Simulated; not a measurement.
In doubt: masses and optical values from hybrid runs of this build are listed as unsure (in some of the runs), which bears on the screening that GW takes from such a start.

Consider SnS2 (P6_3mc).

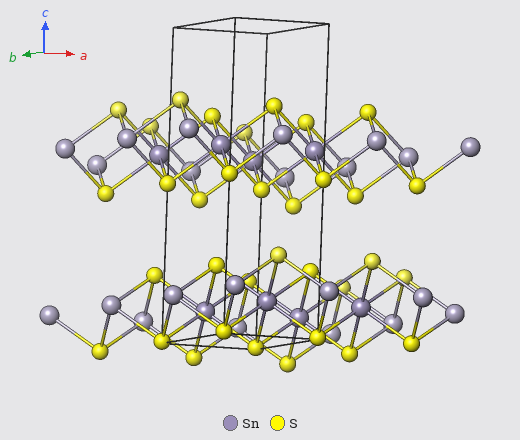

The structure (tin purple, sulfur yellow). 2×2×1 cells are drawn. Some periodic images of atoms are drawn too.

```
Sn S
1.0
     3.67585    0.00000    0.00000
    -1.83792    3.18338    0.00000
     0.00000    0.00000   12.33895
Sn S
2 4
Direct
  0.33333 0.66667 0.62501
  0.66667 0.33333 0.12501
  0.66667 0.33333 0.74340
  0.33333 0.66667 0.24340
  0.00000 0.00000 0.00659
  0.00000 0.00000 0.50659
```

The cell and positions are those that the Materials Project relaxed with its own functionals (PBE, PBE+U or r2SCAN), kept fixed. This is not the form that SnS2 usually takes at ambient conditions.

Gaps computed with an electronic-structure code without a self-energy: HSE06 2.24 eV and PBE0 2.94 eV.

Question: Estimate the G0W0@HSE06 gap with 6×6×2 mesh, 497 empty bands, screening to 132 eV, PAW set soft_1 files.

About 2.66 eV: on its mesh the run moves the gap from 2.24 eV by +0.41 eV. Among the scalar-relativistic levels given, PBE0 is nearest (+0.28 eV). Bands and cutoff are finite, so the gap is not at the basis limit. The miss can reach some tenths of an eV and take either sign; the mesh is an error of its own. The many-body steps are scalar-relativistic: spin-orbit coupling is not in them.

Run times and hardware (SnS2, 6 atoms, k-mesh 6×6×2, cutoff 420 eV), all on 1 × NVIDIA H100 80GB HBM3 (shared by up to 3 runs) with 4 threads of AMD EPYC 7R13 (Zen 3), shared host:

| run | level | empty bands | screening cutoff | frequencies | wall time |
| --- | --- | --- | --- | --- | --- |
| SCF and bands | HSE06 | – | – | – | 25 s |
| G0W0 | HSE06 | 497 | 132 eV | contour deformation | 65 s |
| SCF and bands | PBE0 | – | – | – | 21 s |

[Paths, hosts, dates, memory and timing lines, banners, echoed tables and standing remarks are left out of the program output.]

[Logs are printed without paths, hosts, clocks, repeated set-up lines and the standing remarks that a program may print on its own settings, such as how far it seeks lower states.]

[Runs of the session that timed out or met a known fault of the program may be left out.]

[Cells called generated may have been cut or substituted from an entry of the Crystallography Open Database or the Materials Project.]

[Hosts, paths, dates, database ids (printed as entryN), source tags and the programs' standing remarks are cut or masked in the printed files.]
